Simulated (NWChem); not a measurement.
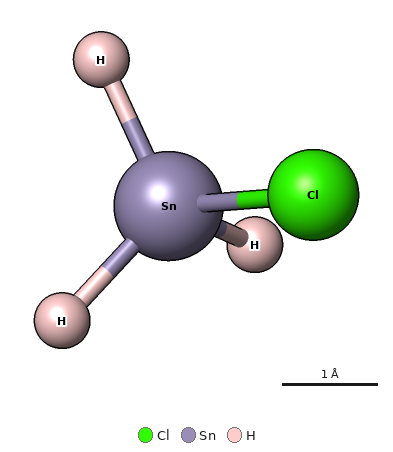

The structure as given in the input (ball-and-stick view, seen at a tilt). Sticks mark near contacts. Bond lengths as drawn: Cl–Sn 2.33 Å and H–Sn 1.70 Å.

**NMR shielding calculation of SnH₃Cl (part 1 of 3)**

System: SnH₃Cl, SMILES [Cl][SnH3].
Method: HCTH/120/STO-3G, RKS, dispersion D3(BJ), COSMO solvent cs2 (NWChem 7.3.0).

The geometry comes from this level: PBE0-D4/def2-TZVP.

### Input
```
start clh3sn
title "ClH3Sn HCTH 120"
memory 2200 mb
charge 0

geometry noautosym nocenter noautoz
  Cl    -1.839400     0.332400     1.029900
  Sn     0.168900    -0.044500    -0.097500
  H     -0.120500     0.362900    -1.722400
  H      0.522700    -1.694200     0.111100
  H      1.318200     0.969900     0.637400
end

basis cartesian
  * library STO-3G
end

cosmo
  solvent cs2
end

dft
  xc hcth120
  disp vdw 4
  grid fine
  convergence energy 1e-08
  maxiter 150
end

property
  shielding
end

task dft property
```

Hardware: 1 thread of AMD EPYC (Zen 5), 16 GiB of memory available, shared host.

Run as:
```bash
nwchem clh3sn.nw > clh3sn.out
```

### What the program printed
```
Northwest Computational Chemistry Package (NWChem) 7.3.0
             --------------------------------------------------------

           Job information
           ---------------

    nwchem branch   = 7.3.0
    use scalapack   = T
    input           = clh3sn.nw
    prefix          = clh3sn.
    data base       = ./clh3sn.db
    status          = startup
    nproc           =        1

           Memory information
           ------------------

    heap     =     72089594 doubles =      550.0 Mbytes
    stack    =     72089599 doubles =      550.0 Mbytes
    global   =    144179200 doubles =     1100.0 Mbytes (distinct from heap & stack)
    total    =    288358393 doubles =     2200.0 Mbytes
    verify   = yes
    hardfail = no

           Directory information
           ---------------------

  0 permanent = .
  0 scratch   = .

                                NWChem Input Module
                                -------------------

                                  ClH3Sn HCTH 120
                                  ---------------

 Scaling coordinates for geometry "geometry" by  1.889725989
 (inverse scale =  0.529177249)

                             Geometry "geometry" -> ""
                             -------------------------

 Output coordinates in angstroms (scale by  1.889725989 to convert to a.u.)

  No.       Tag          Charge          X              Y              Z
 ---- ---------------- ---------- -------------- -------------- --------------
    1 Cl                  17.0000    -1.83940000     0.33240000     1.02990000
    2 Sn                  50.0000     0.16890000    -0.04450000    -0.09750000
    3 H                    1.0000    -0.12050000     0.36290000    -1.72240000
    4 H                    1.0000     0.52270000    -1.69420000     0.11110000
    5 H                    1.0000     1.31820000     0.96990000     0.63740000

      Atomic Mass
      -----------

      Cl                34.968850
      Sn               117.901800
      H                  1.007825

 Effective nuclear repulsion energy (a.u.)     248.3070229545

            Nuclear Dipole moment (a.u.)
            ----------------------------
        X                 Y               Z
 ---------------- ---------------- ----------------
   -39.8815331534     5.7908763194    22.0330711912

            XYZ format geometry
            -------------------
     5
 geometry
 Cl                   -1.83940000     0.33240000     1.02990000
 Sn                    0.16890000    -0.04450000    -0.09750000
 H                    -0.12050000     0.36290000    -1.72240000
 H                     0.52270000    -1.69420000     0.11110000
 H                     1.31820000     0.96990000     0.63740000

 ==============================================================================
                                internuclear distances
 ------------------------------------------------------------------------------
       center one      |      center two      | atomic units |  angstroms
 ------------------------------------------------------------------------------
    2 Sn               |   1 Cl               |     4.41013  |     2.33374
    3 H                |   2 Sn               |     3.21255  |     1.70001
    4 H                |   2 Sn               |     3.21264  |     1.70006
    5 H                |   2 Sn               |     3.21252  |     1.69999
 ------------------------------------------------------------------------------
                         number of included internuclear distances:          4
 ==============================================================================

 ==============================================================================
                                 internuclear angles
 ------------------------------------------------------------------------------
        center 1       |       center 2       |       center 3       |  degrees
 ------------------------------------------------------------------------------
    1 Cl               |   2 Sn               |   3 H                |   106.05
    1 Cl               |   2 Sn               |   4 H                |   106.05
    1 Cl               |   2 Sn               |   5 H                |   106.06
    3 H                |   2 Sn               |   4 H                |   112.66
    3 H                |   2 Sn               |   5 H                |   112.66
    4 H                |   2 Sn               |   5 H                |   112.66
 ------------------------------------------------------------------------------
                            number of included internuclear angles:          6
 ==============================================================================

 Summary of "ao basis" -> "" (cartesian)
 ------------------------------------------------------------------------------
       Tag                 Description            Shells   Functions and Types
 ---------------- ------------------------------  ------  ---------------------
 *                           STO-3G                   on all atoms

                              NWChem Property Module
                              ----------------------

                                  ClH3Sn HCTH 120

  itol2e modified to match energy
  convergence criterion.

                                 NWChem DFT Module
                                 -----------------

                                  ClH3Sn HCTH 120

                      Basis "ao basis" -> "ao basis" (cartesian)
                      -----
  [basis functions not shown]

 Summary of "ao basis" -> "ao basis" (cartesian)
 ------------------------------------------------------------------------------
       Tag                 Description            Shells   Functions and Types
 ---------------- ------------------------------  ------  ---------------------
 Cl                          STO-3G                  5        9   3s2p
 Sn                          STO-3G                 11       29   5s4p2d
 H                           STO-3G                  1        1   1s

 Summary of "ao basis" -> "ao basis" (cartesian)
 ------------------------------------------------------------------------------
       Tag                 Description            Shells   Functions and Types
 ---------------- ------------------------------  ------  ---------------------
 Cl                          STO-3G                  5        9   3s2p
 Sn                          STO-3G                 11       29   5s4p2d
 H                           STO-3G                  1        1   1s

 in cosmo_initialize ...
 calling solv_data for solv:cs2

 solvent parameters
 solvname_short: cs2
 solvname_long:  carbon disulfide
 dielec:        2.6105

          ---------------
          -cosmo- solvent
          ---------------
 Cosmo: York-Karplus, doi: 10.1021/jp992097l
 dielectric constant -eps-     =   2.61
 screen = (eps-1)/(eps    )    =   0.61693
 surface charge correction     = lagrangian

   van der Waals surface
 --------------------------

 ---------- ATOMIC COORDINATES (A.U.) ------------ VDWR(ANG.) --
     1   -3.47596198    0.62814492    1.94622880     2.050
     2    0.31917472   -0.08409281   -0.18424828     2.223
     3   -0.22771198    0.68578156   -3.25486404     1.300
     4    0.98775977   -3.20157377    0.20994856     1.300
     5    2.49103680    1.83284524    1.20451135     1.300
 number of segments per atom =         32
 number of   points per atom =         32
 atom (   nspa,  nppa )
 ----------------------
    1 (     24,     0 )       0
    2 (     19,     0 )       0
    3 (     20,     0 )       0
    4 (     19,     0 )       0
    5 (     17,     0 )       0
 number of -cosmo- surface points =       99
 molecular surface =     96.638 angstrom**2
 molecular volume  =     80.695 angstrom**3
 G(cav/disp)       =      1.343 kcal/mol
 -lineq- algorithm             =   0
 -bem- low  level              =   2
 -bem- from -octahedral-
 gaussian surface charge width =   4.50000
 degree of switching           =   1.00000
 switching function tolerance  =   0.00010
 atomic radii =
 --------------
    1 17.000  2.050
    2 50.000  2.223
    3  1.000  1.300
    4  1.000  1.300
    5  1.000  1.300
 ...... end of -cosmo- initialization ......

  Caching 1-el integrals

            General Information
            -------------------
          SCF calculation type: DFT
          Wavefunction type:  closed shell.
          No. of atoms     :     5
          No. of electrons :    70
           Alpha electrons :    35
            Beta electrons :    35
          Charge           :     0
          Spin multiplicity:     1
          Use of symmetry is: off; symmetry adaption is: off
          Maximum number of iterations: 150
          AO basis - number of functions:    41
                     number of shells:    19
          Convergence on energy requested:  1.00D-08
          Convergence on density requested:  1.00D-05
          Convergence on gradient requested:  5.00D-04

              XC Information
              --------------
                     HCTH120  Method XC Functional
                      HCTH120  Exchange Functional  1.000
                   HCTH120  Correlation Functional  1.000

             Grid Information
             ----------------
          Grid used for XC integration:  fine
          Radial quadrature: Mura-Knowles
          Angular quadrature: Lebedev.
          Tag              B.-S. Rad. Rad. Pts. Rad. Cut. Ang. Pts.
          ---              ---------- --------- --------- ---------
          Cl                  1.00      123           9.0       770
          Sn                  1.45      141           7.0       974
          H                   0.35       60           8.0       590
          Grid pruning is: on
          Number of quadrature shells:   444
          Spatial weights used:  Erf1

          Convergence Information
          -----------------------
          Convergence aids based upon iterative change in
          total energy or number of iterations.
          Levelshifting, if invoked, occurs when the
          HOMO/LUMO gap drops below (HL_TOL):  1.00D-02
          DIIS, if invoked, will attempt to extrapolate
          using up to (NFOCK): 10 stored Fock matrices.

                    Damping( 0%)  Levelshifting(0.5)       DIIS
                  --------------- ------------------- ---------------
          dE  on:    start            ASAP                start
          dE off:    2 iters        150 iters           150 iters

      Screening Tolerance Information
      -------------------------------
          Density screening/tol_rho:  1.00D-11
          AO Gaussian exp screening on grid/accAOfunc:  18
          CD Gaussian exp screening on grid/accCDfunc:  20
          XC Gaussian exp screening on grid/accXCfunc:  20
          Schwarz screening/accCoul:  1.00D-09

      Dispersion Parameters
      ---------------------

           DFT-D3BJ Model
          s6 scale factor  :        1.000000000000
          s8 scale factor  :        1.082100000000
          a1 parameter     :        0.356300000000
          a2 parameter     :        4.335900000000
              vdW contrib  :       -0.006006117656

      Superposition of Atomic Density Guess
      -------------------------------------

 Sum of atomic energies:       -6419.14392009

      Non-variational initial energy
      ------------------------------

 Total energy =   -6418.950703
 1-e energy   =   -9380.933481
 2-e energy   =    2713.675755
 HOMO         =      -0.252634
 LUMO         =       0.270624

   Time after variat. SCF:      0.1
   Time prior to 1st pass:      0.1

 Grid_pts file          = ./clh3sn.gridpts.0
 Record size in doubles =  12289        No. of grid_pts per rec  =   3070
 Max. records in memory =    156        Max. recs in file   = *********

           Memory utilization after 1st SCF pass:
           Heap Space remaining (MW):       36.62            36615730
          Stack Space remaining (MW):       72.09            72089220

   convergence    iter        energy       DeltaE   RMS-Dens  Diis-err    time
 ---------------- ----- ----------------- --------- --------- ---------  ------
     COSMO gas phase
 d= 0,ls=0.0,diis     1  -6429.4533964029 -6.68D+03  3.57D-02  3.24D+00     0.4
 d= 0,ls=0.0,diis     2  -6429.4678275646 -1.44D-02  2.19D-02  6.45D-02     0.7
 d= 0,ls=0.0,diis     3  -6429.4787093237 -1.09D-02  9.26D-03  2.68D-02     1.0
 d= 0,ls=0.0,diis     4  -6429.4885246305 -9.82D-03  1.58D-04  8.84D-06     1.2
 d= 0,ls=0.0,diis     5  -6429.4885264461 -1.82D-06  4.77D-05  9.00D-07     1.5
 d= 0,ls=0.0,diis     6  -6429.4885267417 -2.96D-07  5.71D-06  1.10D-08     1.8
 d= 0,ls=0.0,diis     7  -6429.4885267453 -3.64D-09  2.83D-07  1.85D-11     2.1

           Memory utilization after 1st SCF pass:
           Heap Space remaining (MW):       36.62            36615338
          Stack Space remaining (MW):       72.09            72089220
```

Run time: the NWChem run behind this (5 atoms in its input) needed 7.5 s of wall time on one thread of AMD EPYC 9R45 (Zen 5). The machine was shared, so the time is rough.
